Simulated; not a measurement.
**AlP: what the settings do to the optical spectrum**

Aim: to see which settings the spectrum of AlP depends on, and what each costs. The cell comes from an older database entry, whose edges can differ from later determinations, mostly by under a per cent.

Calculated with an electronic-structure code; DFT, PBE, plane-wave PAW, default files, scalar-relativistic, independent-particle optical response without local fields.

The database entry behind the starting cell differs from later determinations by our own check (0.1 to 0.3 % short, probably kX units), so it need not match the best structure at ambient conditions.

### Step 1. Set-up

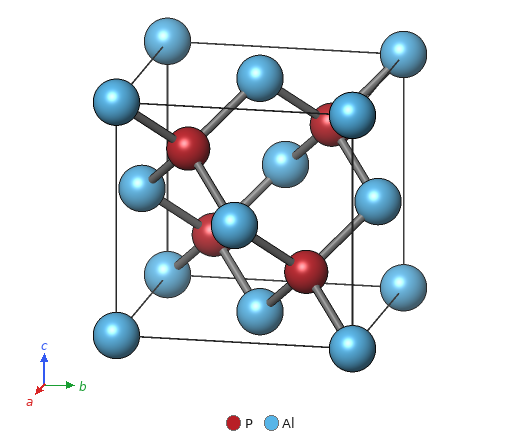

The cell as given, slightly off an axis (phosphorus red, aluminium blue). This picture shows the conventional cell, with its axes. Bonds to atoms that aren't drawn are left out. Some periodic images of atoms are drawn too.

### Step 2. Spectrum

With the density converged, the vertical transitions are summed over the zone.

Input file input.yaml:

```yaml
crystal:
  lattice:
    - [0.0, 2.7255, 2.7255]
    - [2.7255, 0.0, 2.7255]
    - [2.7255, 2.7255, 0.0]
  atoms:
    - { symbol: P, position: [0.75, 0.75, 0.75] }
    - { symbol: Al, position: [0.0, 0.0, 0.0] }
kpoints:
  mp_grid: { grid: [8, 8, 8] }
scf:
  occupations: { method: fixed }
hamiltonian:
  xc: pbe
  pseudopotentials: { kind: paw }
output:
  optics:
    e_range: [0, 14]
    de: 0.05
    sigma: 0.1
    nscf_kmesh: { grid: [8, 8, 8] }
    bands: { spectra_wanted_up_to: 14 }
```

Run with:

```sh
$ dft run input.yaml --threads 4 --pin off --max-ram 8192MiB --backend cpu --events-out ev --progress --plain --runs-dir out
```

Numbers of over 12 decimals in the logs are rounded to 6 here.

Log:

```text
[...]
Crystal: 2 atoms, lattice volume = 40.492 Å³
Basis set: ecut = 420 eV, 749 PW (Γ)
Bands: 8, of which v1, the nominal top of the filled ones, is band 4 counted from 1 (3 counted from 0)
[...]
Space group: F-43m (ITA 216), of the structure as read, at distance tolerance 3.4e-5 Å
k-points: 29 of 512 (time reversal used)
[...]
preconditioner: auto → none  [insulator: Δε(μ)=1.557 eV  Ē_g=9.995 eV  n_scr=8 (ndim 8)  ℏωp=16.5 eV  f_vac=0.000  ε∞_Penn≈3.7]
[...]
SCF 1 converged in 8 iterations: F = -1294.432644 eV  dr2 = 4.75e-13
[...]
SCF converged after 8 iterations
Free energy (F): -1294.432644 eV
[...]
Fermi energy:    5.092604 eV
[...]
(head of the table of spectra)
# eps_inf(xx yy zz) = 8.702217 8.702217 8.702217
# eps_inf_bands = all
# eps_inf_summed_bands(xx yy zz) = 8.690940 8.690940 8.690940
# eps_inf_completed(xx yy zz) = 8.702217 8.702217 8.702217
# k_sum = mesh_cells
# eps2_relative_error = 0.0020
# eps_inf_relative_error = 0.0037
# f_sum_n_eff(xx yy zz) = 6.976136 6.976136 6.976136 of n_electrons = 8.000000
# f_sum_n_eff_momentum_only(xx yy zz) = 8.257346 8.257346 8.257346
# n_bands = 17
# n_bands_set_by = photon_energy
# valid_up_to_ev = 18.435608
# evaluated_top_ev = 35.800000
# all_electron_strengths = true
# band_completion = completed
# lanczos_steps = 8
# wanted_up_to_ev = 14.000000
# change_inside_cells = 0.0002 (estimated)
```

It took 2.6 s on 4 threads of Arm Neoverse V1, shared host; peak memory 0.41 GiB.

This step gave:

* electronic dielectric constant ε∞, mean over x, y and z (by symmetry where fewer were run): 8.702
* absorption onset, first axis (α over 10⁴ cm⁻¹, or the direct gap if that lies higher): 3.413 eV
* main peak of Im epsilon, first axis: 4.537 eV
* photocurrent from vertical transitions in a film 500 nm thick on a perfect mirror (two passes), AM1.5G, no front reflection, all carriers collected: 0.6005 mA/cm²
* least direct gap on the mesh: 3.350 eV
* bands summed: 17
* spectra valid up to: 18.44 eV
* program's estimate of the k-sum error in Im epsilon: 0.2 %
* electrons in the f-sum: 6.976

The Im ε, any direction has structure finer than the step of the table below, so its rows give means over 1 eV, whole bins alone (the curve runs from 0 to 14 eV). Peaks (eV: height): 4.5: 40.3, 5.5: 18.9.

Im ε, any direction against photon energy; means over each step:

| photon energy (eV) | Im ε, any direction |
| --- | --- |
| 2 | 0 |
| 3 | 0.0526 |
| 4 | 17.6 |
| 5 | 20.6 |
| 6 | 11.2 |
| 7 | 5.24 |
| 8 | 3.13 |
| 9 | 2.02 |
| 10 | 1.25 |
| 11 | 0.743 |
| 12 | 0.506 |
| 13 | 0.368 |

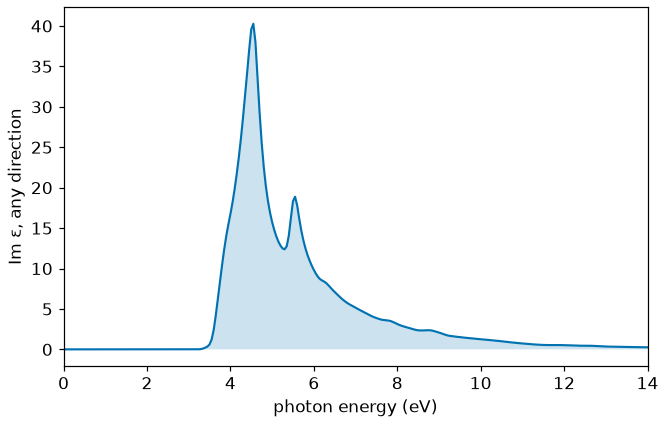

Im ε, any direction against photon energy.

### Step 3. Scissors of 0.4 eV

The gap is opened by hand; the transitions move up and the static response falls.

Edit input.yaml of step 2 so:

```diff
@@ -20,2 +20,3 @@
     sigma: 0.1
+    scissors: 0.4
     nscf_kmesh: { grid: [8, 8, 8] }
```

Log:

```text
[...]
Crystal: 2 atoms, lattice volume = 40.492 Å³
Basis set: ecut = 420 eV, 749 PW (Γ)
Bands: 8, of which v1, the nominal top of the filled ones, is band 4 counted from 1 (3 counted from 0)
[...]
k-points: 29 of 512 (time reversal used)
[...]
SCF 1 converged in 8 iterations: F = -1294.432644 eV  dr2 = 4.75e-13
[...]
SCF converged after 8 iterations
Free energy (F): -1294.432644 eV
[...]
Fermi energy:    5.092604 eV
[...]
(head of the table of spectra)
# eps_inf(xx yy zz) = 8.131614 8.131614 8.131614
# eps_inf_bands = all
# eps_inf_summed_bands(xx yy zz) = 8.120484 8.120484 8.120484
# eps_inf_completed(xx yy zz) = 8.131614 8.131614 8.131614
# k_sum = mesh_cells
# eps2_relative_error = 0.0020
# eps_inf_relative_error = 0.0038
# f_sum_n_eff(xx yy zz) = 6.976136 6.976136 6.976136 of n_electrons = 8.000000
# f_sum_n_eff_momentum_only(xx yy zz) = 8.257346 8.257346 8.257346
# n_bands = 17
# n_bands_set_by = photon_energy
# valid_up_to_ev = 18.835608
# evaluated_top_ev = 36.200000
# all_electron_strengths = true
# band_completion = completed
# lanczos_steps = 7
# wanted_up_to_ev = 14.000000
# change_inside_cells = 0.0001 (estimated)
```

Elapsed: 2.6 s, on 4 threads; peak memory 0.41 GiB; 8.8 s of CPU time.

Read-outs, printed or worked out from the files:

| Quantity | Value |
| --- | --- |
| electronic dielectric constant ε∞, mean over x, y and z (by symmetry where fewer were run) | 8.132 |
| absorption onset, first axis (α over 10⁴ cm⁻¹, or the direct gap if that lies higher) | 3.803 eV |
| main peak of Im epsilon, first axis | 4.937 eV |
| least direct gap on the mesh | 3.750 eV |
| spectra valid up to | 18.84 eV |

The Im ε has structure finer than the step of the table below, so its rows give means over 1 eV, whole bins alone (the curve runs from 0 to 14 eV). Peaks (eV: height): base run 4.5: 40.3, 5.5: 18.9; scissors of 0.4 eV 5.0: 40.3, 6.0: 18.9.

The runs together. The Im ε by photon energy; means over each step:

| photon energy (eV) | base run | scissors of 0.4 eV |
| --- | --- | --- |
| 2 | 0 | 0 |
| 3 | 0.0526 | 0 |
| 4 | 17.6 | 6.04 |
| 5 | 20.6 | 26.7 |
| 6 | 11.2 | 13.5 |
| 7 | 5.24 | 6.74 |
| 8 | 3.13 | 3.82 |
| 9 | 2.02 | 2.40 |
| 10 | 1.25 | 1.48 |
| 11 | 0.743 | 0.944 |
| 12 | 0.506 | 0.561 |
| 13 | 0.368 | 0.427 |

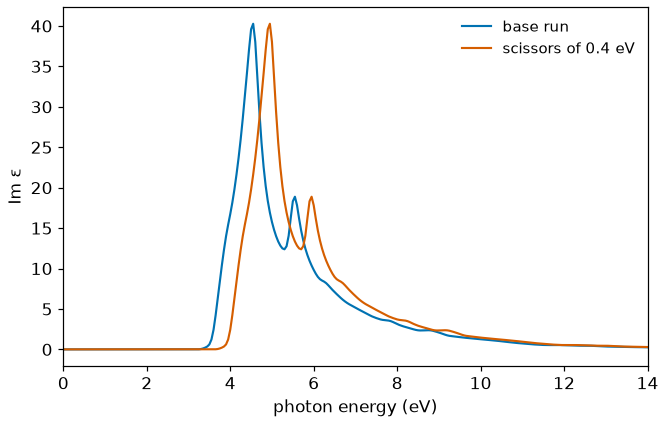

Im ε against photon energy.

ε∞ goes from 8.70 to 8.13, the least direct gap goes from 3.35 to 3.75 eV, the onset goes from 3.41 to 3.80 eV and the main peak goes from 4.54 to 4.94 eV, at about the same cost.

### Step 4. Scissors of 0.8 eV

A scissors shift moves all empty bands up rigidly, as a cheap stand-in for the quasiparticle correction.

Edit input.yaml of step 3 so:

```diff
@@ -20,3 +20,3 @@
     sigma: 0.1
-    scissors: 0.4
+    scissors: 0.8
     nscf_kmesh: { grid: [8, 8, 8] }
```

Log:

```text
[...]
Crystal: 2 atoms, lattice volume = 40.492 Å³
Basis set: ecut = 420 eV, 749 PW (Γ)
Bands: 8, of which v1, the nominal top of the filled ones, is band 4 counted from 1 (3 counted from 0)
[...]
k-points: 29 of 512 (time reversal used)
[...]
SCF 1 converged in 8 iterations: F = -1294.432644 eV  dr2 = 4.75e-13
[...]
SCF converged after 8 iterations
Free energy (F): -1294.432644 eV
[...]
Fermi energy:    5.092604 eV
[...]
(head of the table of spectra)
# eps_inf(xx yy zz) = 7.642587 7.642587 7.642587
# eps_inf_bands = all
# eps_inf_summed_bands(xx yy zz) = 7.630370 7.630370 7.630370
# eps_inf_completed(xx yy zz) = 7.642587 7.642587 7.642587
# k_sum = mesh_cells
# eps2_relative_error = 0.0020
# eps_inf_relative_error = 0.0038
# f_sum_n_eff(xx yy zz) = 6.957448 6.957448 6.957448 of n_electrons = 8.000000
# f_sum_n_eff_momentum_only(xx yy zz) = 8.223505 8.223505 8.223505
# n_bands = 16
# n_bands_set_by = photon_energy
# valid_up_to_ev = 19.094914
# evaluated_top_ev = 36.600000
# all_electron_strengths = true
# band_completion = completed
# lanczos_steps = 7
# wanted_up_to_ev = 14.000000
# change_inside_cells = 0.0001 (estimated)
```

Elapsed: 2.5 s, on 4 threads; peak memory 0.41 GiB; 8.5 s of CPU time.

Read-outs, printed or worked out from the files:

| Item | Value |
| --- | --- |
| electronic dielectric constant ε∞, mean over x, y and z (by symmetry where fewer were run) | 7.643 |
| absorption onset, first axis (α over 10⁴ cm⁻¹, or the direct gap if that lies higher) | 4.193 eV |
| main peak of Im epsilon, first axis | 5.337 eV |
| least direct gap on the mesh | 4.150 eV |
| bands summed | 16 |
| spectra valid up to | 19.09 eV |
| electrons in the f-sum | 6.957 |

The Im ε has structure finer than the step of the table below, so its rows give means over 0.5 eV, whole bins alone (the curve runs from 0 to 14 eV). Peaks (eV: height): base run 4.55: 40.3, 5.55: 18.9; scissors of 0.8 eV 5.35: 40.3, 6.35: 18.9.

The runs together. The Im ε by photon energy; means over each step:

| photon energy (eV) | base run | scissors of 0.8 eV |
| --- | --- | --- |
| 3.0 | 9.1e-4 | 0 |
| 3.5 | 1.97 | 0 |
| 4.0 | 16.9 | 0.0568 |
| 4.5 | 33.8 | 6.78 |
| 5.0 | 16.8 | 24.6 |
| 5.5 | 15.4 | 29.5 |
| 6.0 | 10.2 | 13.9 |
| 6.5 | 7.13 | 14.8 |
| 7.0 | 5.17 | 8.63 |
| 7.5 | 3.92 | 6.20 |
| 8.0 | 3.15 | 4.61 |
| 8.5 | 2.43 | 3.62 |
| 9.0 | 2.06 | 2.78 |
| 9.5 | 1.52 | 2.33 |
| 10.0 | 1.25 | 1.79 |
| 10.5 | 1.000 | 1.40 |
| 11.0 | 0.732 | 1.16 |
| 11.5 | 0.557 | 0.886 |
| 12.0 | 0.515 | 0.646 |
| 12.5 | 0.450 | 0.536 |
| 13.0 | 0.358 | 0.486 |
| 13.5 | 0.300 | 0.419 |

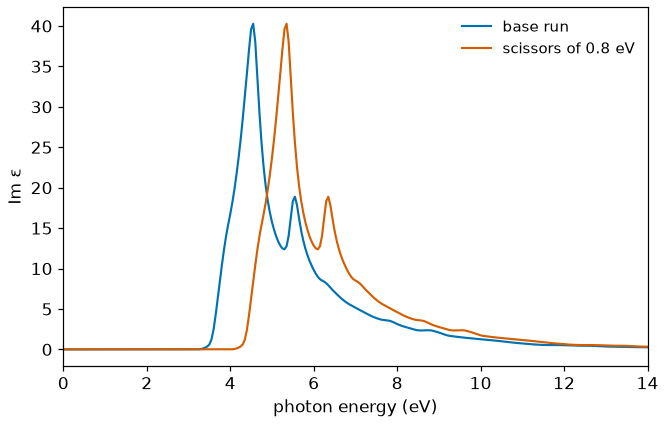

Im ε, plotted against photon energy.

ε∞ goes from 8.70 to 7.64, the least direct gap goes from 3.35 to 4.15 eV, the onset goes from 3.41 to 4.19 eV and the main peak goes from 4.54 to 5.34 eV, at about the same cost.

### Step 5. Scissors of 1.2 eV

Edit input.yaml of step 4 so:

```diff
@@ -20,3 +20,3 @@
     sigma: 0.1
-    scissors: 0.8
+    scissors: 1.2
     nscf_kmesh: { grid: [8, 8, 8] }
```

Log:

```text
[...]
Crystal: 2 atoms, lattice volume = 40.492 Å³
Basis set: ecut = 420 eV, 749 PW (Γ)
Bands: 8, of which v1, the nominal top of the filled ones, is band 4 counted from 1 (3 counted from 0)
[...]
k-points: 29 of 512 (time reversal used)
[...]
SCF 1 converged in 8 iterations: F = -1294.432644 eV  dr2 = 4.75e-13
[...]
SCF converged after 8 iterations
Free energy (F): -1294.432644 eV
[...]
Fermi energy:    5.092604 eV
[...]
(head of the table of spectra)
# eps_inf(xx yy zz) = 7.218292 7.218292 7.218292
# eps_inf_bands = all
# eps_inf_summed_bands(xx yy zz) = 7.206204 7.206204 7.206204
# eps_inf_completed(xx yy zz) = 7.218292 7.218292 7.218292
# k_sum = mesh_cells
# eps2_relative_error = 0.0020
# eps_inf_relative_error = 0.0038
# f_sum_n_eff(xx yy zz) = 6.957448 6.957448 6.957448 of n_electrons = 8.000000
# f_sum_n_eff_momentum_only(xx yy zz) = 8.223505 8.223505 8.223505
# n_bands = 16
# n_bands_set_by = photon_energy
# valid_up_to_ev = 19.494914
# evaluated_top_ev = 37.000000
# all_electron_strengths = true
# band_completion = completed
# lanczos_steps = 7
# wanted_up_to_ev = 14.000000
# change_inside_cells = 0.0001 (estimated)
```

Run time: 2.5 s. Hardware: 4 threads; peak memory 0.41 GiB; 8.6 s of CPU time.

Read-outs, printed or worked out from the files:

- electronic dielectric constant ε∞, mean over x, y and z (by symmetry where fewer were run): 7.218
- absorption onset, first axis (α over 10⁴ cm⁻¹, or the direct gap if that lies higher): 4.584 eV
- main peak of Im epsilon, first axis: 5.737 eV
- least direct gap on the mesh: 4.550 eV
- spectra valid up to: 19.49 eV

The Im ε has structure finer than the step of the table below, so its rows give means over 0.5 eV, whole bins alone (the curve runs from 0 to 14 eV). Peaks (eV: height): base run 4.55: 40.3, 5.55: 18.9; scissors of 1.2 eV 5.75: 40.3, 6.75: 18.9.

The runs together. Im ε against photon energy; means over each step:

| photon energy (eV) | base run | scissors of 1.2 eV |
| --- | --- | --- |
| 3.0 | 9.1e-4 | 0 |
| 3.5 | 1.97 | 0 |
| 4.0 | 16.9 | 0 |
| 4.5 | 33.8 | 0.197 |
| 5.0 | 16.8 | 9.99 |
| 5.5 | 15.4 | 29.1 |
| 6.0 | 10.2 | 24.8 |
| 6.5 | 7.13 | 14.3 |
| 7.0 | 5.17 | 13.2 |
| 7.5 | 3.92 | 8.08 |
| 8.0 | 3.15 | 5.82 |
| 8.5 | 2.43 | 4.35 |
| 9.0 | 2.06 | 3.48 |
| 9.5 | 1.52 | 2.63 |
| 10.0 | 1.25 | 2.27 |
| 10.5 | 1.000 | 1.68 |
| 11.0 | 0.732 | 1.35 |
| 11.5 | 0.557 | 1.11 |
| 12.0 | 0.515 | 0.832 |
| 12.5 | 0.450 | 0.609 |
| 13.0 | 0.358 | 0.531 |
| 13.5 | 0.300 | 0.472 |

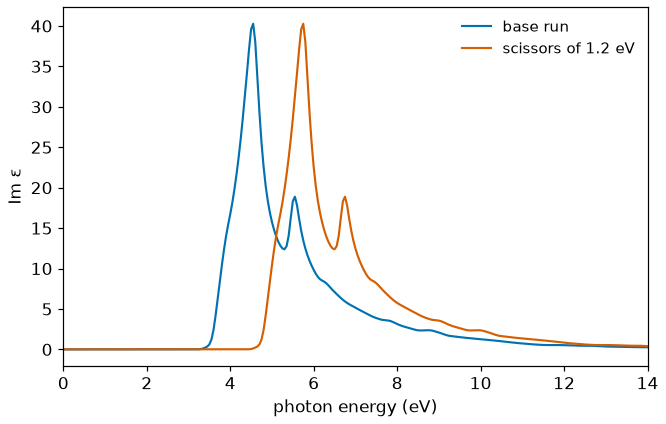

Im ε, plotted against photon energy.

ε∞ goes from 8.70 to 7.22, the least direct gap goes from 3.35 to 4.55 eV, the onset goes from 3.41 to 4.58 eV and the main peak goes from 4.54 to 5.74 eV, at about the same cost.

### Step 6. Scissors of 1.6 eV

Edit input.yaml of step 5 so:

```diff
@@ -20,3 +20,3 @@
     sigma: 0.1
-    scissors: 1.2
+    scissors: 1.6
     nscf_kmesh: { grid: [8, 8, 8] }
```

Log:

```text
[...]
Crystal: 2 atoms, lattice volume = 40.492 Å³
Basis set: ecut = 420 eV, 749 PW (Γ)
Bands: 8, of which v1, the nominal top of the filled ones, is band 4 counted from 1 (3 counted from 0)
[...]
k-points: 29 of 512 (time reversal used)
[...]
SCF 1 converged in 8 iterations: F = -1294.432644 eV  dr2 = 4.75e-13
[...]
SCF converged after 8 iterations
Free energy (F): -1294.432644 eV
[...]
Fermi energy:    5.092604 eV
[...]
(head of the table of spectra)
# eps_inf(xx yy zz) = 6.846612 6.846612 6.846612
# eps_inf_bands = all
# eps_inf_summed_bands(xx yy zz) = 6.834515 6.834515 6.834515
# eps_inf_completed(xx yy zz) = 6.846612 6.846612 6.846612
# k_sum = mesh_cells
# eps2_relative_error = 0.0020
# eps_inf_relative_error = 0.0039
# f_sum_n_eff(xx yy zz) = 6.957448 6.957448 6.957448 of n_electrons = 8.000000
# f_sum_n_eff_momentum_only(xx yy zz) = 8.223505 8.223505 8.223505
# n_bands = 16
# n_bands_set_by = photon_energy
# valid_up_to_ev = 19.894914
# evaluated_top_ev = 37.400000
# all_electron_strengths = true
# band_completion = completed
# lanczos_steps = 6
# wanted_up_to_ev = 14.000000
# change_inside_cells = 0.0001 (estimated)
```

It took 2.5 s on 4 threads; peak memory 0.41 GiB.

Numbers from this step:

```
electronic dielectric constant ε∞, mean over x, y and z (by symmetry where fewer were run) : 6.847
absorption onset, first axis (α over 10⁴ cm⁻¹, or the direct gap if that lies higher)      : 4.976 eV
main peak of Im epsilon, first axis                                                        : 6.137 eV
least direct gap on the mesh                                                               : 4.950 eV
spectra valid up to                                                                        : 19.89 eV
```

The Im ε has structure finer than the step of the table below, so its rows give means over 0.5 eV, whole bins alone (the curve runs from 0 to 14 eV). Peaks (eV: height): base run 4.55: 40.3, 5.55: 18.9; scissors of 1.6 eV 6.15: 40.3, 7.15: 18.9.

The runs together. Table of Im ε by photon energy; means over each step:

| photon energy (eV) | base run | scissors of 1.6 eV |
| --- | --- | --- |
| 3.0 | 9.1e-4 | 0 |
| 3.5 | 1.97 | 0 |
| 4.0 | 16.9 | 0 |
| 4.5 | 33.8 | 0 |
| 5.0 | 16.8 | 0.711 |
| 5.5 | 15.4 | 13.4 |
| 6.0 | 10.2 | 32.6 |
| 6.5 | 7.13 | 20.1 |
| 7.0 | 5.17 | 15.1 |
| 7.5 | 3.92 | 11.4 |
| 8.0 | 3.15 | 7.60 |
| 8.5 | 2.43 | 5.47 |
| 9.0 | 2.06 | 4.12 |
| 9.5 | 1.52 | 3.32 |
| 10.0 | 1.25 | 2.51 |
| 10.5 | 1.000 | 2.19 |
| 11.0 | 0.732 | 1.59 |
| 11.5 | 0.557 | 1.30 |
| 12.0 | 0.515 | 1.06 |
| 12.5 | 0.450 | 0.780 |
| 13.0 | 0.358 | 0.579 |
| 13.5 | 0.300 | 0.525 |

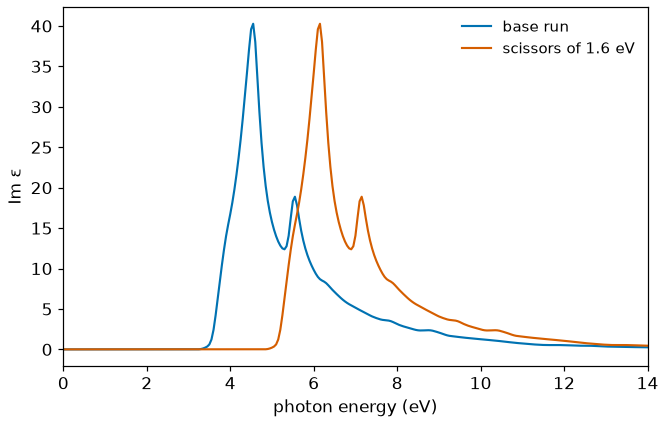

Im ε, plotted against photon energy.

ε∞ goes from 8.70 to 6.85, the least direct gap goes from 3.35 to 4.95 eV, the onset goes from 3.41 to 4.98 eV and the main peak goes from 4.54 to 6.14 eV, at about the same cost.

(Part 1 of 2 ends here.)

[Logs are printed without paths, hosts, clocks, repeated set-up lines and the standing remarks that a program may print on its own settings, such as how far it seeks lower states.]

[Hosts, paths, dates, database ids (printed as entryN), source tags and the programs' standing remarks are cut or masked in the printed files.]
